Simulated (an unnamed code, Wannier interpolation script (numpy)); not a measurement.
## Strain and the Hall conductivities of W

How sensitive is the Hall response of W to the lattice?

Main program and level: unnamed code; PBE, plane waves, spinors with spin–orbit coupling; Wannier interpolation.

### Step 1. The structure

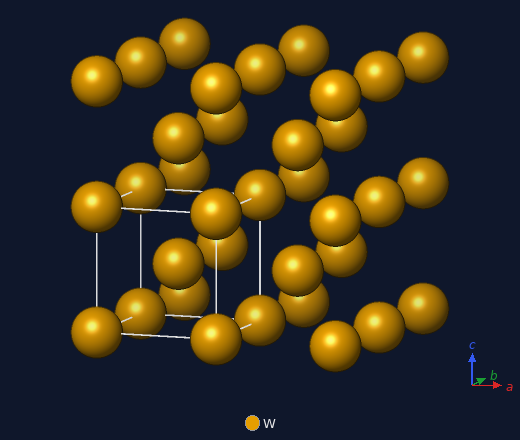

Start, viewed slightly off an axis; tungsten orange. 2×2×2 cells are drawn. This picture shows the conventional cell, with its axes. Some periodic images of atoms are drawn too.

The cell is taken from the Crystallography Open Database. 

### Step 2. The state with spin–orbit coupling, the unnamed code

Without spin–orbit coupling the spin Hall conductivity of a non-magnetic crystal vanishes, so the run uses two-component states. It also sets the energy scale for the windows of the Wannier step. A path through the zone is solved too, as a test for the model.

input.yaml

```yaml
crystal:
  lattice:
    - [-1.582345, 1.582345, 1.582345]
    - [1.582345, -1.582345, 1.582345]
    - [1.582345, 1.582345, -1.582345]
  atoms:
    - { symbol: W, position: [0.0, 0.0, 0.0] }
kpoints:
  mp_grid: { grid: [9, 9, 9] }
  band_path:
    path:
      - [0.0, 0.0, 0.0]
      - [0.5, -0.5, 0.5]
      - [0.0, 0.0, 0.5]
      - [0.0, 0.0, 0.0]
      - [0.25, 0.25, 0.25]
      - [0.5, -0.5, 0.5]
    npoints: 15
scf:
  occupations: { method: fermi_dirac, width: 0.05 }
  n_extra_bands: 14
  max_iter: 120
hamiltonian:
  xc: pbe
magnetization:
  noncollinear: true
  spin_orbit: true
output:
  write_bands: true
  eigenvalues: true
checkpoint:
  write: ck
```

The run is started by

```
$ dft run input.yaml --threads 2 --pin off --max-ram 5120MiB --backend cpu --events-out ev --progress --plain --runs-dir out
```

Numbers of over 12 decimals in the logs are rounded to 6 here.

The log of the run:

```text
scf.n_extra_bands = 14 over 14 filled bands (N_el = 14.0): the run solves 28 bands
Engine: dft, aarch64-unknown-linux-gnu
Pseudopotentials: kind: paw_fr
Pseudopotential: W, paw_fr, valence charge 14, recommended cutoff 420 eV (normal), W.paw#standard-fr
Functional definition: PBE
  parameter kappa = 0.804
  parameter beta = 0.066725
  exchange = pbe_x(kappa = kappa, mu = beta*pi^2/3)
[...]
k-point 0: bands = [... 10 lower, 21.2179, 21.2179, 21.2179, 21.2179, 21.7296, 21.7296, 24.9638, 24.9638, ... 10 higher]
  k-point 1: bands = [... 10 lower, 20.9804, 20.9804, 21.2407, 21.2407, 22.0641, 22.0641, 24.4920, 24.4920, ... 10 higher]
  k-point 2: bands = [... 10 lower, 20.2679, 20.2679, 20.8093, 20.8093, 23.6323, 23.6323, 24.2281, 24.2281, ... 10 higher]
  k-point 34: bands = [... 10 lower, 17.0311, 17.0311, 26.2073, 26.2073, 26.8587, 26.8587, 27.6665, 27.6665, ... 10 higher]
[key lines of the parts left out:]
SCF converged after 7 iterations
Magnetization: |M| = 0.0000 μB,  M = (+0.0000, +0.0000, +0.0000) μB
Free energy (F): -10409.493450 eV
Fermi energy:    22.736658 eV
```

The job ended after 2.6 s (2 threads of Arm Neoverse V2, shared host; peak memory 0.3 GiB; 4.9 s of CPU time).

Read from the output:

```yaml
fermi_energy: 22.74 eV
```

The run, held to time reversal, converged; its Fermi energy lies at 22.74 eV on this program's zero.

### Step 3. The Wannier set

The dense sums are done on a tight-binding model made from this coarse mesh. The frozen window covers the Fermi energy, where the model has to be best; the outer window reaches high to give the trial orbitals states to project on.

Trial orbitals: W 6s, W 6p and W 5d (18 spinor functions). The windows are counted from the Fermi energy of the run before: outer to 39.4 eV above it, frozen to 3.0 eV.

input.yaml, the sections that differ from step 2:

```yaml
kpoints:
  mp_grid: { grid: [9, 9, 9] }
checkpoint:
  read: ck
output:
  wannier:
    kmesh: [6, 6, 6]
    projections:
      - { species: W, l: s, shell: 6 }
      - { species: W, l: p, shell: 6 }
      - { species: W, l: d, shell: 5 }
    seedname: w
    disentanglement: { window: [12.87, 62.17], frozen_window: [12.87, 25.74] }
# crystal, scf, hamiltonian, magnetization: as in step 2
```

The log of the run:

```text
W: the file doesn't list 6p, so it is added from the neutral free atom; the dataset's partial waves leave at most 4.2e-4 of an orbital's norm unspanned inside its sphere
[...]
Crystal: 1 atoms, lattice volume = 15.848 Å³
Basis set: ecut = 420 eV, 321 PW (Γ)
Bands: 28, of which v1, the nominal top of the filled ones, is band 14 counted from 1 (13 counted from 0)
[...]
k-point 0: bands = [... 10 lower, 21.2179, 21.2179, 21.2179, 21.2179, 21.7296, 21.7296, 24.9638, 24.9638, ... 10 higher]
  k-point 1: bands = [... 10 lower, 20.9804, 20.9804, 21.2407, 21.2407, 22.0641, 22.0641, 24.4920, 24.4920, ... 10 higher]
  k-point 2: bands = [... 10 lower, 20.2679, 20.2679, 20.8093, 20.8093, 23.6322, 23.6322, 24.2281, 24.2281, ... 10 higher]
  k-point 34: bands = [... 10 lower, 17.0311, 17.0311, 26.2073, 26.2073, 26.8587, 26.8587, 27.6665, 27.6665, ... 10 higher]
[key lines of the parts left out:]
SCF converged after 2 iterations
Magnetization: |M| = 0.0000 μB,  M = (+0.0000, +0.0000, +0.0000) μB
Free energy (F): -10409.493450 eV
Fermi energy:    22.736656 eV
```

The job ended after 9.3 s (2 threads; peak memory 0.65 GiB; 16 s of CPU time).

The run wrote the overlaps, projections and energies for the next step.

### Step 4. Sums over the zone

The spin Berry curvature peaks sharply where spin–orbit coupling splits states near the Fermi energy, so the sum is repeated on finer meshes, and a temperature smooths the occupation step.

A script picks the subspace from the projections, lowers the spread by a short descent, and takes spin and orbital operators from the orthonormalised projections. Pairs of states closer than 0.02 eV are damped in the spin and orbital sums (the key broadening serves the optics alone). Meshes are rounded to multiples of the Wannier mesh, and the results are averaged over the point group, which imposes its zeros and equalities. The tops of the windows are set anew from the energies on the Wannier mesh. The key l_leaves_out drops the listed p shells from the orbital operator. 

berry.in

```
seed = w
model = projections
fermi_energy = 22.73666
temperature = 100
threads = 2
electrons = 6
meshes = 36 36 36  72 72 72  114 114 114
reduce_mesh = true
outer_window = 12.87 60.01
frozen_window = 12.87 25.74
subspace_iterations = 15
spread_steps = 150
start = atomic
l_leaves_out = 2  # p shells of the metals
broadening = 0.1
bands_file = bands.tsv
path = 0 0 0  0.5 -0.5 0.5  0 -0 0.5  0 0 0  0.25 0.25 0.25  0.5 -0.5 0.5
check_window = 1.5
```

The run is started by

```
$ python berry.py berry.in
```

The log of the run:

```text
Wannier interpolation of Berry-phase quantities

 bands 44, functions 18, k-points 216 (6 6 6), neighbours 12
 states in the outer window: 28 to 34; frozen: 4 to 12
 subspace: Omega_I = 17.3750 A^2 after 15 iterations; least singular value of the projections 4.83e-02; spread descent 28 steps; share on the trial orbitals 0.9904
 total spread 28.4125 A^2
   n      centre (A)                     spread (A^2)
   1    0.0000    0.0000    0.0000     1.8787
   2    0.0000    0.0000    0.0000     1.8787
   3    0.0000    0.0000    0.0000     2.3433
   4    0.0000    0.0000    0.0000     2.3433
   5    0.0000    0.0000    0.0000     2.3437
   6    0.0000    0.0000    0.0000     2.3437
[...]
sums are averaged over 96 operations of the point group (48 with time reversal)
 Fermi level of the model for 6 electrons at 100 K: 22.6528 eV (-84 meV from the typed one)

 bands on the path within 1.5 eV of the Fermi level: miss against the run's own, r.m.s. 11.7 meV, largest 46 meV (308 levels)
 model ready after 8 s

 anomalous Hall conductivity at the Fermi level (S/cm)
   mesh            T = 0: yz          zx          xy    |  T: yz          zx          xy       seconds   points summed
   36   36   36          0.0         0.0         0.0  |         0.0         0.0         0.0      11.3     46656
   72   72   72          0.0         0.0         0.0  |         0.0         0.0         0.0       3.9     15552
  114  114  114          0.0         0.0         0.0  |         0.0         0.0         0.0      11.5     47520
 mesh 36 36 36: spin Hall z:xy x:yz y:zx    -816.2    -816.2    -816.2; orbital    4463.5    4463.5    4463.5; Nernst   0.000   0.000   0.000
 mesh 72 72 72: spin Hall z:xy x:yz y:zx    -820.3    -820.3    -820.3; orbital    4463.3    4463.3    4463.3; Nernst   0.000   0.000   0.000
 mesh 114 114 114: spin Hall z:xy x:yz y:zx    -816.8    -816.8    -816.8; orbital    4464.2    4464.2    4464.2; Nernst   0.000   0.000   0.000
 largest part removed by the averaging on the shifted mesh 36 36 36 (noise of model and mesh): ahc 0, shc 8, ohc 48

 at the Fermi level, T = 100 K: states below 5.997, density of states 0.350 /eV a cell
[...]
plasma energies xx yy zz (eV):    6.445    6.445    6.445
[...]
spin Hall conductivity ((hbar/e) S/cm); rows current, columns field
   x         0.0        0.0        0.0
             0.0        0.0     -816.8
             0.0      816.8        0.0
   y         0.0        0.0      816.8
             0.0        0.0        0.0
          -816.8        0.0        0.0
   z         0.0     -816.8        0.0
           816.8        0.0        0.0
             0.0        0.0        0.0
 orbital (atom-centred) Hall conductivity ((hbar/e) S/cm); rows current, columns field
   x         0.0        0.0        0.0
             0.0        0.0     4464.2
             0.0    -4464.2        0.0
   y         0.0        0.0    -4464.2
             0.0        0.0        0.0
          4464.2        0.0        0.0
   z         0.0     4464.2        0.0
         -4464.2        0.0        0.0
             0.0        0.0        0.0
[...]
done after 34 s
```

The job ended after 35 s (2 threads; peak memory 0.42 GiB; 63 s of CPU time).

Counting electrons on the dense mesh moves the Fermi energy by -84 meV from the typed one; the mesh and smearing of the self-consistent run and the miss of the model all enter. All sums of the script use the moved value.

The model follows the run's bands within 1.5 eV of the Fermi energy to 12 meV r.m.s. and 46 meV at worst, inside the 50 and 400 meV that were set as limits.

On the meshes from coarse to fine the spin Hall component z:xy at 100 K reads -816, -820 and -817 (hbar/e) S/cm. The last step changes it by under 1 %, so at the Fermi energy the sum has settled for this model.

T = 100 K, mesh [114, 114, 114]. The spin Hall conductivity, z:xy = x:yz = y:zx by shift of the Fermi energy, zero at the neutral filling:

| shift of the Fermi energy (eV) | spin Hall conductivity, z:xy = x:yz = y:zx ((hbar/e) S/cm) |
| --- | --- |
| -1.50 | -564 |
| -1.25 | -861 |
| -1.00 | -1030 |
| -0.75 | -1086 |
| -0.50 | -998 |
| -0.25 | -909 |
| 0.00 | -817 |
| 0.25 | -721 |
| 0.50 | -571 |
| 0.75 | -465 |
| 1.00 | -392 |
| 1.25 | -338 |
| 1.50 | -289 |

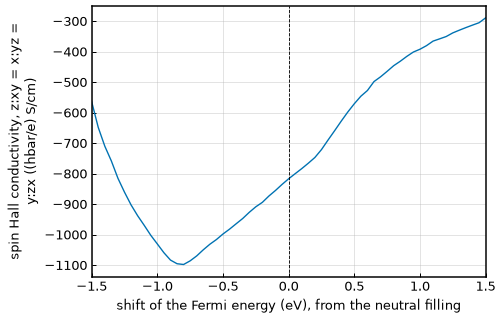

Spin Hall conductivity, z:xy = x:yz = y:zx against shift of the Fermi energy.

### Step 5. SCF on spinors, the unnamed code

The cell is changed (axial strain +0.080, counted from the unstrained cell), and the chain is run anew.

The cell differs from the one that the last finished run ended in (a 2.741 → 2.749 Å, b 2.741 → 2.749 Å, c 2.741 → 2.749 Å, α 109.5 → 112.7°, β 109.5 → 112.7°, γ 109.5 → 103.1°).

input.yaml, the sections that differ from step 3:

```yaml
crystal:
  lattice:
    - [-1.52261219, 1.52261219, 1.7089326]
    - [1.52261219, -1.52261219, 1.7089326]
    - [1.52261219, 1.52261219, -1.7089326]
  atoms:
    - { symbol: W, position: [0.0, 0.0, 0.0] }
kpoints:
  mp_grid: { grid: [10, 10, 10] }
  band_path:
    path:
      - [0.0, 0.0, 0.0]
      - [0.0, 0.0, 0.5]
      - [0.25, 0.25, 0.25]
      - [0.0, 0.5, 0.0]
      - [0.0, 0.0, 0.0]
      - [0.5, 0.5, -0.5]
    npoints: 15
output:
  write_bands: true
  eigenvalues: true
checkpoint:
  write: ck
# scf, hamiltonian, magnetization: as in step 3
```

The run is started by

```
$ dft run input.yaml --threads 2 --pin off --max-ram 5120MiB --backend cpu --events-out ev --progress --plain --runs-dir out
```

The log of the run:

```text
[...]
Crystal: 1 atoms, lattice volume = 15.848 Å³
Basis set: ecut = 420 eV, 329 PW (Γ)
Bands: 28, of which v1, the nominal top of the filled ones, is band 14 counted from 1 (13 counted from 0)
Symmetry: 16 space group operations + 16 with time reversal
[...]
k-points: 102 of 1000
Projection manifold: j_resolved (fully-relativistic pseudo-atomic orbitals)
[...]
k-point 0: bands = [... 10 lower, 20.9116, 20.9116, 21.1804, 21.1804, 22.4777, 22.4777, 23.9188, 23.9188, ... 10 higher]
  k-point 1: bands = [... 10 lower, 20.6677, 20.6677, 21.4979, 21.4979, 22.2981, 22.2981, 24.0364, 24.0364, ... 10 higher]
  k-point 2: bands = [... 10 lower, 19.8553, 19.8553, 21.3907, 21.3907, 23.0098, 23.0098, 24.4117, 24.4117, ... 10 higher]
  k-point 101: bands = [... 10 lower, 16.9870, 16.9870, 27.4230, 27.4230, 27.7857, 27.7857, 28.2587, 28.2587, ... 10 higher]
[key lines of the parts left out:]
SCF converged after 6 iterations
Magnetization: |M| = 0.0000 μB,  M = (+0.0000, +0.0000, +0.0000) μB
Free energy (F): -10409.354119 eV
Fermi energy:    22.704045 eV
```

Wall time 4.3 s (2 threads); peak memory 0.37 GiB.

Read from the output:

- Fermi energy: 22.70 eV

The run, held to time reversal, converged; its Fermi energy lies at 22.70 eV on this program's zero.

### Step 6. Wannier functions

The Wannier step is made anew for this run.

Trial orbitals: W 6s, W 6p and W 5d (18 spinor functions). The windows are counted from the Fermi energy of the run before: outer to 39.4 eV above it, frozen to 3.0 eV.

input.yaml, the sections that differ from step 5:

```yaml
kpoints:
  mp_grid: { grid: [10, 10, 10] }
checkpoint:
  read: ck
output:
  wannier:
    kmesh: [6, 6, 6]
    projections:
      - { species: W, l: s, shell: 6 }
      - { species: W, l: p, shell: 6 }
      - { species: W, l: d, shell: 5 }
    seedname: w
    disentanglement:
      window: [12.87, 62.14]
      frozen_window: [12.87, 25.7]
      conv_tol: 1.0e-07
      mix: 0.5
    minimise: true
    conv_tol: 1.0e-05
    max_iter: 1500
    write_tb: true
# crystal, scf, hamiltonian, magnetization: as in step 5
```

The log of the run:

```text
[...]
Crystal: 1 atoms, lattice volume = 15.848 Å³
Basis set: ecut = 420 eV, 329 PW (Γ)
Bands: 28, of which v1, the nominal top of the filled ones, is band 14 counted from 1 (13 counted from 0)
Symmetry: 16 space group operations + 16 with time reversal
[...]
k-points: 102 of 1000
Projection manifold: j_resolved (fully-relativistic pseudo-atomic orbitals)
[...]
WARN: <dir> 1834 periodic images of 1834 elements of H(R) lie 4.88e-4 to 1.95e-3 Å beyond their element's nearest image, near the 9.77e-4 Å window within which an element is shared among its images; whether they share it moves the interpolated H(k) by 3.5e-2 eV (Frobenius norm, root mean square over the Brillouin zone); at the model's own mesh points H(k) does not change
[key lines of the parts left out:]
SCF converged after 2 iterations
Magnetization: |M| = 0.0000 μB,  M = (+0.0000, +0.0000, +0.0000) μB
Free energy (F): -10409.354119 eV
Fermi energy:    22.704049 eV
```

Elapsed: 29 s, on 2 threads; peak memory 0.66 GiB; 54 s of CPU time.

Read from the output:

| Item | Value |
| --- | --- |
| gauge-invariant spread | 17.11 Å² |
| total spread | 20.71 Å² |
| line searches of the spread | 36 |
| subspace iterations | 1017 |
| mean miss of frozen states between mesh points | 0.006431 eV |

### Step 7. Interpolation on dense meshes

The script again builds its own model from the overlaps and sums it.

berry.in

```
seed = w
model = projections
fermi_energy = 22.70405
temperature = 100
threads = 2
electrons = 6
meshes = 30 30 30  60 60 60  96 96 96
reduce_mesh = true
outer_window = 12.87 59.72
frozen_window = 12.87 25.70
subspace_iterations = 15
spread_steps = 150
start = atomic
broadening = 0.1
bands_file = bands.tsv
path = 0 0 0  -0 0 0.5  0.25 0.25 0.25  -0 0.5 0  0 0 0  0.5 0.5 -0.5
check_window = 1.5
```

The run is started by

```
$ python berry.py berry.in
```

The log of the run:

```text
Wannier interpolation of Berry-phase quantities

 bands 44, functions 18, k-points 216 (6 6 6), neighbours 12
 states in the outer window: 26 to 34; frozen: 4 to 12
 subspace: Omega_I = 17.5728 A^2 after 15 iterations; least singular value of the projections 4.94e-02; spread descent 124 steps; share on the trial orbitals 0.9904
 total spread 21.6261 A^2
   n      centre (A)                     spread (A^2)
   1   -0.0003   -0.8210   -0.0001     1.3381
   2   -0.8209    0.0000   -0.0001     1.3381
   3   -0.0002    0.0001    0.8498     1.2482
   4   -0.0001   -0.0002    0.8498     1.2482
   5    0.8208   -0.0001   -0.0002     1.3382
   6    0.8209    0.0000   -0.0004     1.3383
[...]
sums are averaged over 32 operations of the point group (16 with time reversal)
 Fermi level of the model for 6 electrons at 100 K: 22.6322 eV (-72 meV from the typed one)

 bands on the path within 1.5 eV of the Fermi level: miss against the run's own, r.m.s. 23.7 meV, largest 73 meV (444 levels)
 model ready after 15 s

 anomalous Hall conductivity at the Fermi level (S/cm)
   mesh            T = 0: yz          zx          xy    |  T: yz          zx          xy       seconds   points summed
   30   30   30          0.0         0.0         0.0  |         0.0         0.0         0.0       6.8     27000
   60   60   60          0.0         0.0         0.0  |         0.0         0.0         0.0       5.5     22032
   96   96   96          0.0         0.0         0.0  |         0.0         0.0         0.0      18.6     75384
 mesh 30 30 30: spin Hall z:xy x:yz y:zx    -863.8    -971.0    -944.6; orbital    4668.1    4969.5    4880.6; Nernst   0.000   0.000   0.000
 mesh 60 60 60: spin Hall z:xy x:yz y:zx    -869.9    -965.0    -940.2; orbital    4674.2    4969.5    4877.2; Nernst   0.000   0.000   0.000
 mesh 96 96 96: spin Hall z:xy x:yz y:zx    -869.9    -972.6    -945.2; orbital    4670.1    4971.1    4879.7; Nernst   0.000   0.000   0.000
 largest part removed by the averaging on the shifted mesh 30 30 30 (noise of model and mesh): ahc 0, shc 12, ohc 19

 at the Fermi level, T = 100 K: states below 5.999, density of states 0.555 /eV a cell
[...]
plasma energies xx yy zz (eV):    7.524    7.524    6.858
[...]
spin Hall conductivity ((hbar/e) S/cm); rows current, columns field
   x         0.0        0.0        0.0
             0.0        0.0     -972.6
             0.0      945.2        0.0
   y         0.0        0.0      972.6
             0.0        0.0        0.0
          -945.2        0.0        0.0
   z         0.0     -869.9        0.0
           869.9        0.0        0.0
             0.0        0.0        0.0
 orbital (atom-centred) Hall conductivity ((hbar/e) S/cm); rows current, columns field
   x         0.0        0.0        0.0
             0.0        0.0     4971.1
             0.0    -4879.7        0.0
   y         0.0        0.0    -4971.1
             0.0        0.0        0.0
          4879.7        0.0        0.0
   z         0.0     4670.1        0.0
         -4670.1        0.0        0.0
             0.0        0.0        0.0
[...]
done after 46 s
```

It took 46 s on 2 threads; peak memory 0.42 GiB.

Counting electrons on the dense mesh moves the Fermi energy by -72 meV from the typed one; the mesh and smearing of the self-consistent run and the miss of the model all enter. All sums of the script use the moved value.

The model follows the run's bands within 1.5 eV of the Fermi energy to 24 meV r.m.s. and 73 meV at worst, inside the 50 and 400 meV that were set as limits.

On the meshes from coarse to fine the spin Hall component z:xy at 100 K reads -864, -870 and -870 (hbar/e) S/cm. The last step changes it by under 1 %, so at the Fermi energy the sum has settled for this model.

[end of part 1 of 2]

[Logs and program files are shortened in this print: banners, set-up blocks, solver, clock and traceback lines can be left out without a mark of their own.]

[Logs are printed without paths, hosts, clocks, repeated set-up lines and the standing remarks that a program may print on its own settings, such as how far it seeks lower states.]

[Hosts, paths, dates, database ids (printed as entryN), source tags and the programs' standing remarks are cut or masked in the printed files.]

[Where a cell is said to come from a database of computed structures, the database is the Materials Project.]

[Lattice constants of own cells that a recipe calls measured were typed without a cited source.]
